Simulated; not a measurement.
**Charge state 0 of Sn_Si in SiC (P6_3mc)**

One charge state (0) of a substitutional impurity in SiC (P6_3mc), run in a cell of 108 host atoms with 1 Si taken out and 1 Sn put in.

Calculated with an electronic-structure code; plane-wave PAW DFT, r2SCAN; relaxation and single points of a defect supercell.

## Step 1: The structure

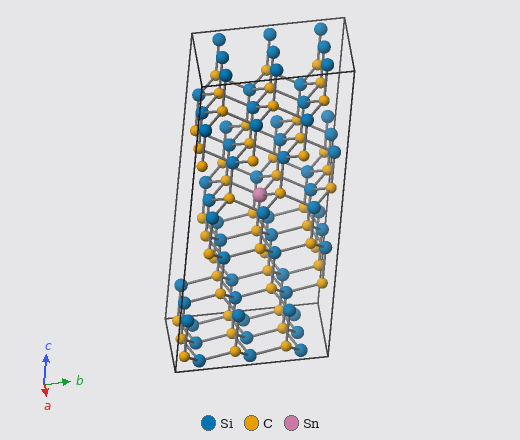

The cell as given, slightly off an axis (silicon blue, carbon orange, tin pink). Some periodic images of atoms are drawn too.

The cell holds 108 atoms: 53 Si, 54 C and 1 Sn. Its edges and angles: a = 9.236 Å, b = 9.236 Å, c = 15.108 Å, α = 90.0°, β = 90.0°, γ = 120.0°. It derives from SiC (space group P6_3mc). Nearest the centre at fractional (0.667, 0.667, 0.500): Sn101 at 0.00 Å, C71 at 1.89 Å, C107 at 1.89 Å, C59 at 1.89 Å, C104 at 1.89 Å, Si77 at 3.08 Å, Si53 at 3.08 Å, Si5 at 3.08 Å.

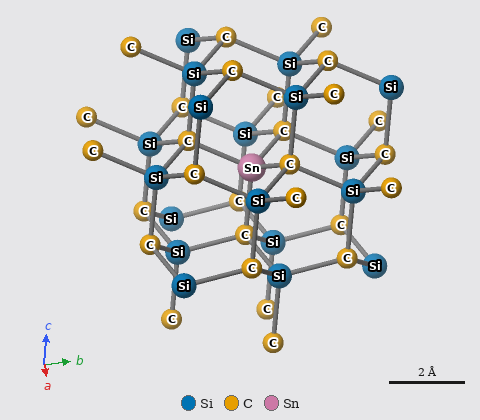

The atoms within 5 Å of the centre.

The host's dielectric constants go in as inputs: (7.09, 7.09, 7.35) for the electrons alone, (10.43, 10.43, 10.95) with the ions, computed on the host (DFPT, PBEsol, on the r2SCAN cell), and a cell off the functional's own equilibrium shifts the ionic part.

The cell's shortest repeat is 9.2 Å.

## Step 2: Relaxation, r2SCAN

Random displacements of about 0.05 Å break the site symmetry at the start, so that the relaxation can reach a distorted minimum if there is one. Forces are taken at one point at (¼, ¼, ¼).

Contents of q0.relax/input.yaml:

```yaml
crystal:
  lattice:
    - [9.23599493, 0.0, 0.0]
    - [-4.61799746, 7.99860624, 0.0]
    - [0.0, 0.0, 15.1078644]
  atoms:
    - { symbol: Si, position: [0.11111111, 0.22222222, 0.8329854] }
    - { symbol: Si, position: [0.22222222, 0.11111111, 0.3329854] }
[... 2 atom lines left out ...]
    - { symbol: Si, position: [0.0, 0.0, 0.49972248] }
[... 2 atom lines left out ...]
    - { symbol: C, position: [0.0, 0.0, 0.37436694] }
[... 2 atom lines left out ...]
    - { symbol: C, position: [0.22222222, 0.11111111, 0.54152848] }
[... 2 atom lines left out ...]
    - { symbol: Si, position: [0.22222222, 0.44444444, 0.3329854] }
    - { symbol: Si, position: [0.22222222, 0.44444444, 0.66650102] }
[... 7 atom lines left out ...]
    - { symbol: C, position: [0.22222222, 0.44444444, 0.54152848] }
[... 5 atom lines left out ...]
    - { symbol: Si, position: [0.0, 0.66666667, 0.49972248] }
[... 2 atom lines left out ...]
    - { symbol: C, position: [0.0, 0.66666667, 0.37436694] }
    - { symbol: C, position: [0.11111111, 0.88888889, 0.70799668] }
[... 1 atom line left out ...]
    - { symbol: C, position: [0.22222222, 0.77777778, 0.54152848] }
[... 5 atom lines left out ...]
    - { symbol: Si, position: [0.33333333, 0.0, 0.49972248] }
[... 3 atom lines left out ...]
    - { symbol: C, position: [0.44444444, 0.22222222, 0.70799668] }
[... 1 atom line left out ...]
    - { symbol: C, position: [0.55555556, 0.11111111, 0.54152848] }
[... 2 atom lines left out ...]
    - { symbol: Si, position: [0.55555556, 0.44444444, 0.3329854] }
    - { symbol: Si, position: [0.55555556, 0.44444444, 0.66650102] }
[... 1 atom line left out ...]
    - { symbol: Si, position: [0.33333333, 0.33333333, 0.49972248] }
[... 2 atom lines left out ...]
    - { symbol: C, position: [0.33333333, 0.33333333, 0.37436694] }
    - { symbol: C, position: [0.44444444, 0.55555556, 0.70799668] }
    - { symbol: C, position: [0.55555556, 0.44444444, 0.20799668] }
    - { symbol: C, position: [0.55555556, 0.44444444, 0.54152848] }
[... 2 atom lines left out ...]
    - { symbol: Si, position: [0.55555556, 0.77777778, 0.3329854] }
    - { symbol: Si, position: [0.55555556, 0.77777778, 0.66650102] }
[... 1 atom line left out ...]
    - { symbol: Si, position: [0.33333333, 0.66666667, 0.49972248] }
[... 2 atom lines left out ...]
    - { symbol: C, position: [0.33333333, 0.66666667, 0.37436694] }
    - { symbol: C, position: [0.44444444, 0.88888889, 0.70799668] }
    - { symbol: C, position: [0.55555556, 0.77777778, 0.20799668] }
    - { symbol: C, position: [0.55555556, 0.77777778, 0.54152848] }
[... 2 atom lines left out ...]
    - { symbol: Si, position: [0.88888889, 0.11111111, 0.3329854] }
    - { symbol: Si, position: [0.88888889, 0.11111111, 0.66650102] }
[... 1 atom line left out ...]
    - { symbol: Si, position: [0.66666667, 0.0, 0.49972248] }
[... 2 atom lines left out ...]
    - { symbol: C, position: [0.66666667, 0.0, 0.37436694] }
[... 2 atom lines left out ...]
    - { symbol: C, position: [0.88888889, 0.11111111, 0.54152848] }
[... 2 atom lines left out ...]
    - { symbol: Si, position: [0.88888889, 0.44444444, 0.3329854] }
    - { symbol: Si, position: [0.88888889, 0.44444444, 0.66650102] }
[... 1 atom line left out ...]
    - { symbol: Si, position: [0.66666667, 0.33333333, 0.49972248] }
[... 2 atom lines left out ...]
    - { symbol: C, position: [0.66666667, 0.33333333, 0.37436694] }
    - { symbol: C, position: [0.77777778, 0.55555556, 0.70799668] }
[... 1 atom line left out ...]
    - { symbol: C, position: [0.88888889, 0.44444444, 0.54152848] }
[... 2 atom lines left out ...]
    - { symbol: Si, position: [0.88888889, 0.77777778, 0.3329854] }
    - { symbol: Si, position: [0.88888889, 0.77777778, 0.66650102] }
[... 1 atom line left out ...]
    - { symbol: Sn, position: [0.66666667, 0.66666667, 0.49972248] }
[... 2 atom lines left out ...]
    - { symbol: C, position: [0.66666667, 0.66666667, 0.37436694] }
    - { symbol: C, position: [0.77777778, 0.88888889, 0.70799668] }
    - { symbol: C, position: [0.88888889, 0.77777778, 0.20799668] }
    - { symbol: C, position: [0.88888889, 0.77777778, 0.54152848] }
    - { symbol: C, position: [0.77777778, 0.88888889, 0.04152848] }
  host:
    repeats: [3, 3, 1]
    atoms:
      - { symbol: Si, position: [0.33333333, 0.66666667, 0.8329854] }
      - { symbol: Si, position: [0.66666667, 0.33333333, 0.3329854] }
      # ... 10 more atoms of the perfect host
basis:
  ecutwfc: 500
  xc_grid: 2
hamiltonian:
  xc: r2scan
  pseudopotentials: { kind: paw, paw: { folder: soft_1 } }
kpoints:
  mp_grid: { grid: [1, 1, 1], shift: [0.25, 0.25, 0.25] }
scf:
  occupations: { method: fixed }
  max_iter: 80
output:
  forces: true
  charged_corrections:
    epsilon: [7.09, 7.09, 7.35]
    static_epsilon: [10.43, 10.43, 10.95]
    defect_position: [0.666667, 0.666667, 0.499722]
relax:
  f_tol: 0.02
  max_steps: 80
  random_displacement: { amplitude: 0.05, seed: 6513 }
checkpoint:
  write: "../q0.relax.run"
  compress: false
  write_wavefunctions: true
  write_every: 100000
```

The run is started by

```
$ dft run input.yaml --threads 4 --pin off --max-ram 15073MiB --backend cpu --events-out ev --progress --plain --runs-dir out
```

Numbers of over 12 decimals in the logs are rounded to 6 here.

Output:

```text
[... repeated set-up lines and file paths are left out, and long positions are rounded to six places ...]
Engine: dft, aarch64-unknown-linux-gnu
Pseudopotentials: kind: paw
Pseudopotential: Si, paw, valence charge 4, recommended cutoff 500 eV (meta_gga), soft_1/Si.paw
Pseudopotential: C, paw, valence charge 4, recommended cutoff 500 eV (meta_gga), soft_1/C.paw
Pseudopotential: Sn, paw, valence charge 14, recommended cutoff 500 eV (meta_gga), soft_1/Sn.paw
Functional definition: r2SCAN
  parameter k0 = 0.174
  parameter k1 = 0.065
  parameter a1 = 4.9479
  exchange = r2scan_x(k0 = k0, k1 = k1, a1 = a1)
  correlation = r2scan_c
Crystal: 108 atoms, lattice volume = 1116.095 Å³
Basis set: ecut = 500 eV, 28399 PW (Γ), exchange–correlation on 144×144×240 points (8 copies of the dense FFT grid, shifted against one another)
Bands: 329, of which v1, the nominal top of the filled ones, is band 221 counted from 1 (220 counted from 0)
Symmetry: 1 space group operations
k-points: 1
Non-local potential: Si, projectors of the file, l = 0: 2, l = 1: 2, l = 2: 1
Non-local potential: C, projectors of the file, l = 0: 2, l = 1: 2, l = 2: 1
Non-local potential: Sn, projectors of the file, l = 0: 2, l = 1: 2, l = 2: 2, l = 3: 1
PAW form: soft (Blöchl's): semilocal exchange-correlation on the pseudo side does not see the compensation charge
PAW frozen core: Si, regenerated for the run's functional (the file was generated under x = pbe(κ = 0.804, μ = 0.219515), c = pbe(β = 0.066725))
PAW frozen core: C, regenerated for the run's functional (the file was generated under x = pbe(κ = 0.804, μ = 0.219515), c = pbe(β = 0.066725))
PAW frozen core: Sn, regenerated for the run's functional (the file was generated under x = pbe(κ = 0.804, μ = 0.219515), c = pbe(β = 0.066725))
PAW one-centre angular grid: Si, 302 points (default); XC on 160 Gauss nodes
PAW one-centre angular grid: C, 302 points (default); XC on 219 of its mesh's 2255 points in the sphere
PAW one-centre angular grid: Sn, 590 points (default); XC on 160 Gauss nodes
Initial density: superposition of atomic densities (chi_scale 0.1, normalization cell, long waves kept (reshape's long-wave potential 0.09 eV rms))
Initial wavefunctions: pseudopotential atomic-orbital guess
Functional: x = r2scan, c = r2scan; τ floored in thin density (d = 2e-4 eV/Å³)
SCF iter   1: F=—  HF=-53585.929404 eV  |F-HF|=—  |Δ(HF+E_count)|=         —  Δρ=1.34e-1  dr2=2.45e2  dr2_τ=2.81e1  ethr=3.10e-3  ⟨swp⟩=5.0  Hψ=1124  notcnv=0  defer=104
preconditioner: auto → Resta (q_TF=auto, 2.338 Å⁻¹)  ε∞=3.8  [insulator: Δε(μ)=4.319 eV  Ē_g=14.018 eV  n_scr=244 (ndim 8)  ℏωp=23.4 eV  f_vac=0.000  ε∞_Penn≈3.8]
SCF iter   2: F=—  HF=-53524.475343 eV  |F-HF|=—  |Δ(HF+E_count)|=    6.15e1  Δρ=4.88e-2  dr2=2.50e1  dr2_τ=2.81e0  ethr=3.10e-3  ⟨swp⟩=3.0  Hψ=682  notcnv=0  defer=104
SCF iter   3: F=—  HF=-53526.084375 eV  |F-HF|=—  |Δ(HF+E_count)|=    1.61e0  Δρ=1.88e-2  dr2=2.58e0  dr2_τ=8.56e-2  ethr=3.10e-3  ⟨swp⟩=2.0  Hψ=433  notcnv=0  defer=105
SCF iter   4: F=—  HF=-53526.575720 eV  |F-HF|=—  |Δ(HF+E_count)|=   4.91e-1  Δρ=1.71e-3  dr2=2.31e-2  dr2_τ=2.98e-3  ethr=5.85e-4  ⟨swp⟩=3.0  Hψ=444  notcnv=0  defer=106
SCF iter   5: F=—  HF=-53526.578974 eV  |F-HF|=—  |Δ(HF+E_count)|=   3.25e-3  Δρ=4.33e-4  dr2=2.08e-3  dr2_τ=2.19e-4  ethr=5.22e-6  ⟨swp⟩=3.0  Hψ=451  notcnv=0  defer=106
SCF iter   6: F=—  HF=-53526.578924 eV  |F-HF|=—  |Δ(HF+E_count)|=   4.91e-5  Δρ=1.18e-4  dr2=1.82e-4  dr2_τ=1.95e-5  ethr=4.70e-7  ⟨swp⟩=2.0  Hψ=550  notcnv=0  defer=106
SCF iter   7: F=-53526.578929 eV  HF=-53526.578929 eV  |F-HF|=9.04e-7  |Δ(HF+E_count)|=   4.17e-6  Δρ=2.72e-5  dr2=6.56e-6  dr2_τ=4.38e-7  ethr=2.26e-9  ⟨swp⟩=3.0  Hψ=1205  notcnv=0
SCF 1 converged in 7 iterations: F = -53526.578929 eV  dr2 = 6.56e-6
  greatest PAW one-centre occupation: 0.991 electrons in one spin orbital (limit 2), on the Sn atom at site 100 (counted from 0), in its partial waves of l = 2
relax step   1: F+E_penalty+E_count = -53526.57892949 eV  Δ(F+E_penalty+E_count) = +0.000e0 eV  max|allowed force component| = 7.415e0 eV/Å  Δτ_max = 0.0000 Å  (7 SCF iters, dr2 threshold 1.00e-5 eV, accepted)
[... the SCF cycles and remarks between the steps are left out from here to the last step ...]
relax step   2: F+E_penalty+E_count = -53531.78276143 eV  Δ(F+E_penalty+E_count) = -5.204e0 eV  max|allowed force component| = 1.304e0 eV/Å  Δτ_max = 0.1933 Å  (6 SCF iters, dr2 threshold 1.00e-4 eV, accepted)
relax step   3: F+E_penalty+E_count = -53532.76255655 eV  Δ(F+E_penalty+E_count) = -9.798e-1 eV  max|allowed force component| = 2.692e-1 eV/Å  Δτ_max = 0.0455 Å  (5 SCF iters, dr2 threshold 1.00e-4 eV, accepted)
relax step   4: F+E_penalty+E_count = -53532.77489042 eV  Δ(F+E_penalty+E_count) = -1.233e-2 eV  max|allowed force component| = 1.374e-1 eV/Å  Δτ_max = 0.0124 Å  (5 SCF iters, dr2 threshold 4.53e-6 eV, accepted)
relax step   5: F+E_penalty+E_count = -53532.77796883 eV  Δ(F+E_penalty+E_count) = -3.078e-3 eV  max|allowed force component| = 7.751e-3 eV/Å  Δτ_max = 0.0072 Å  (5 SCF iters, dr2 threshold 1.18e-6 eV, accepted)
iter 1 solved again at ethr=2.11e-11 eV; its pass at ethr=3.10e-3 eV (dr2=9.32e-8 eV) is discarded
SCF iter   1: F=—  HF=-53532.777969 eV  |F-HF|=—  |Δ(HF+E_count)|=         —  Δρ=2.75e-6  dr2=9.32e-8  dr2_τ=1.35e-8  ethr=2.11e-11  ⟨swp⟩=1.0  Hψ=741  notcnv=0  defer=103
SCF iter   2: F=-53532.777969 eV  HF=-53532.777969 eV  |F-HF|=1.05e-8  |Δ(HF+E_count)|=   6.69e-9  Δρ=1.35e-6  dr2=1.70e-8  dr2_τ=9.68e-10  ethr=2.11e-11  ⟨swp⟩=4.0  Hψ=836  notcnv=0
SCF 6 converged in 2 iterations: F = -53532.777969 eV  dr2 = 1.70e-8
relax step   6: F+E_penalty+E_count = -53532.77796886 eV  Δ(F+E_penalty+E_count) = -3.439e-8 eV  max|allowed force component| = 7.702e-3 eV/Å  Δτ_max = 0.0000 Å  (2 SCF iters, accepted)
NSCF: frozen V_eff on 1 k-points
the band table was solved once a step of the walk had ended and its energy, with any forces and stress, was formed, with the checks that follow a solve (1745 applications of the Hamiltonian). They found nothing against the state; [...]
iter 1 solved again at ethr=3.85e-12 eV; its pass at ethr=3.10e-3 eV (dr2=1.70e-8 eV) is discarded
SCF iter   1: F=—  HF=-53532.777969 eV  |F-HF|=—  |Δ(HF+E_count)|=         —  Δρ=1.35e-6  dr2=1.70e-8  dr2_τ=9.66e-10  ethr=3.85e-12  ⟨swp⟩=1.0  Hψ=915  notcnv=0
SCF iter   2: F=-53532.777969 eV  HF=-53532.777969 eV  |F-HF|=4.93e-9  |Δ(HF+E_count)|=   7.77e-9  Δρ=8.46e-7  dr2=6.51e-9  dr2_τ=1.33e-10  ethr=3.85e-12  ⟨swp⟩=3.0  Hψ=678  notcnv=0
SCF 7 converged in 2 iterations: F = -53532.777969 eV  dr2 = 6.51e-9
NSCF: frozen V_eff on 1 k-points
the band table was solved once a step of the walk had ended and its energy, with any forces and stress, was formed, with the checks that follow a solve (1060 applications of the Hamiltonian). They found nothing against the state; [...]
SCF converged after 2 iterations
Free energy (F): -53532.777969 eV
Harris-Foulkes:  -53532.777969 eV  (|F-HF|=4.93e-9)
Internal energy: -53532.777969 eV  (E = F + TS)
E sigma→0 (E₀):  -53532.777969 eV
Fermi energy:    9.306678 eV
--- Per-component energies (eV) ---
  E_band       = 1319.611130
  E_kinetic    = 7352.908316
  E_local      = -6586.705099  (includes V_loc(G=0)·N_el)
  E_nonlocal   = 2507.039448
  E_hartree    = 2495.989679
  E_xc         = -5546.098679
  E_vxc        = -6403.586611  (∫ρ·V_xc dr)
  E_paw        = -37354.341111  (= ΣΔE_a)
  E_vpaw       = -841.336074  (= ΣTr[D̂ρ^β])
  E_aug_tail   = 0.000886  (compensation charges beyond the density's cutoff)
  E_vtau       = 299.311073  (kinetic-family band-sum trace: ∫τ·v_τ [+ j·A + Jᵃ·Aᵃ] dr)
  E_ewald      = -16396.917985
  E_core_change = -4.653423  (= ΣΔE_core)
  E_smearing   = -0.000000  (= −TS)
  E_closure    = 0.000000  (closes the sum)
  Σ components = -53532.777969   (vs F -53532.777969, Δ=0.00e0)
--- Forces (eV/Å), atoms counted from 1 ---
  atom   1  Si     0.00285897    -0.00120407     0.00243896
  atom   2  Si    -0.00144253     0.00024373    -0.00243682
  [... 2 atoms left out ...]
  atom   5  Si    -0.00145463     0.00383573    -0.00106132
  [... 47 atoms left out ...]
  atom  53  Si     0.00059432    -0.00222787    -0.00115018
  [... 5 atoms left out ...]
  atom  59  C      0.00082308     0.00712928     0.00108274
  [... 5 atoms left out ...]
  atom  65  Si     0.00687417     0.00129711    -0.00047805
  [... 5 atoms left out ...]
  atom  71  C      0.00232598     0.00146014    -0.00006851
  [... 5 atoms left out ...]
  atom  77  Si     0.00276233    -0.00033676     0.00026146
  [... 11 atoms left out ...]
  atom  89  Si    -0.00269884     0.00013284    -0.00393937
  [... 11 atoms left out ...]
  atom 101  Sn    -0.00037285    -0.00291304    -0.00065686
  [... 2 atoms left out ...]
  atom 104  C     -0.00004619    -0.00190491    -0.00213022
  [... 2 atoms left out ...]
  atom 107  C     -0.00329360    -0.00074455    -0.00237589
  [... 1 atom left out ...]
  max |Σ_I F_I| component: 7.21e-2 eV/Å
--- Band table (eV) ---
  k-point 0: bands = ["-11.6947", "-11.6909", "-11.6807", "-11.5128", [... 321 left out ...] "18.2660", "18.3002", "18.3371", "18.3685"]
--- Relaxed structure (6 steps of the walk, 6 accepted, 0 SCFs on fresh bases) ---
  F+E_penalty+E_count = -53532.77796886 eV   max|allowed force component| = 7.702e-3 eV/Å
  atoms:
    - { symbol: Si, position: [0.111722, 0.221935, 0.833038] }
    - { symbol: Si, position: [0.222108, 0.111537, 0.332748] }
    [... 2 atoms left out ...]
    - { symbol: Si, position: [0.003713, 0.003281, 0.500135] }
    [... 47 atoms left out ...]
    - { symbol: Si, position: [0.330431, 0.330011, 0.500131] }
    [... 5 atoms left out ...]
    - { symbol: C, position: [0.543580, 0.422281, 0.546162] }
    [... 5 atoms left out ...]
    - { symbol: Si, position: [0.330792, 0.668533, 0.500252] }
    [... 5 atoms left out ...]
    - { symbol: C, position: [0.545059, 0.788655, 0.546233] }
    [... 5 atoms left out ...]
    - { symbol: Si, position: [0.665183, 0.002891, 0.500254] }
    [... 11 atoms left out ...]
    - { symbol: Si, position: [0.664779, 0.329718, 0.500209] }
    [... 11 atoms left out ...]
    - { symbol: Sn, position: [0.667013, 0.666771, 0.499414] }
    [... 2 atoms left out ...]
    - { symbol: C, position: [0.666217, 0.667377, 0.361238] }
    [... 2 atoms left out ...]
    - { symbol: C, position: [0.911473, 0.790167, 0.546196] }
    [... 1 atom left out ...]
```

Run time: 3.3 min. Hardware: 4 threads of Arm Neoverse V1, shared host; peak memory 3.1 GiB.

The steps of the relaxation:

```
step  energy less that of the first step (eV)  largest force component (eV/Å)
   1                                   0.0000                          7.4150
   2                                  -5.2038                          1.3043
   3                                  -6.1836                          0.2692
   4                                  -6.1960                          0.1374
   5                                  -6.1990                          0.0078
   6                                  -6.1990                          0.0077
```

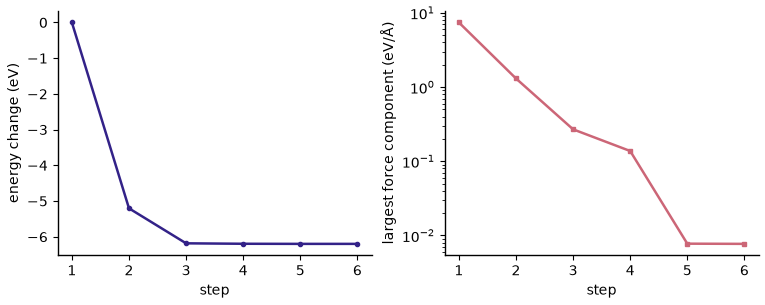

Energy and largest force along the relaxation.

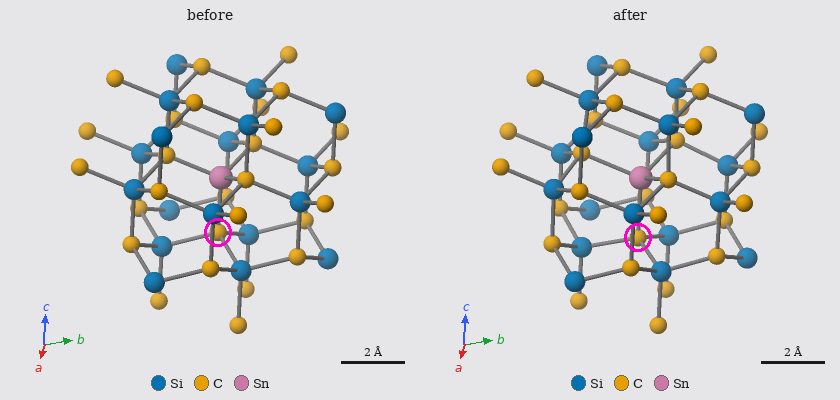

Before and after: the atoms that start within 5 Å of the centre. C104, which moves most, is ringed if it is among them.

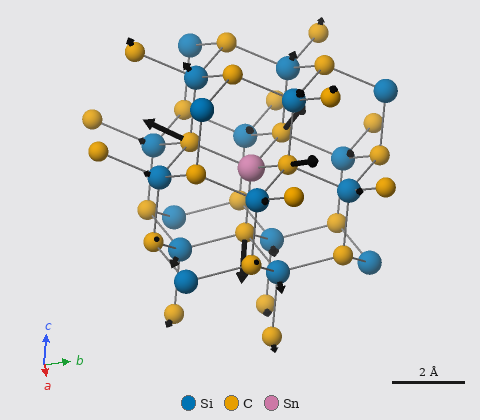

Displacements in the relaxation from the typed sites near the centre, exaggerated, the mean shift taken out; the longest in the cell stands for 0.20 Å.

The atoms that moved most (Å, from the sites as typed, ahead of the random displacement, the mean shift of all atoms taken out):

```
atom      dx      dy      dz  length
C104  -0.009   0.005  -0.199   0.200
C107   0.150   0.098   0.069   0.192
 C59  -0.010  -0.178   0.069   0.191
 C71  -0.149   0.086   0.070   0.185
Si62  -0.022   0.012  -0.050   0.056
Si50  -0.007  -0.016  -0.051   0.054
Si98   0.010   0.014  -0.051   0.054
Si51  -0.001  -0.032   0.034   0.047
```

The largest force component ends at 0.0077 eV/Å, within the tolerance of 0.02 eV/Å. The energy fell by 6.20 eV, counted from the randomly displaced start.

Neighbours of Sn101 at the end:

```
atom  distance (Å)
 C71         2.075
C107         2.079
 C59         2.079
C104         2.088
Si89         3.103
Si29         3.103
 Si5         3.109
Si53         3.110
Si77         3.113
Si65         3.114
Si98         3.128
Si50         3.129
Si63         3.132
Si99         3.134
Si62         3.135
Si51         3.135
```

(Part 1 of 2 ends here.)

[Logs are printed without paths, hosts, clocks, repeated set-up lines and the standing remarks that a program may print on its own settings, such as how far it seeks lower states.]

[Hosts, paths, dates, database ids (printed as entryN), source tags and the programs' standing remarks are cut or masked in the printed files.]

[A defect's name tells the site on which it was built; relaxed atoms can leave that site.]

[For some hosts the program warned that the k-mesh of the response run may be too coarse for force constants and the static dielectric constant; such warnings are not shown here.]
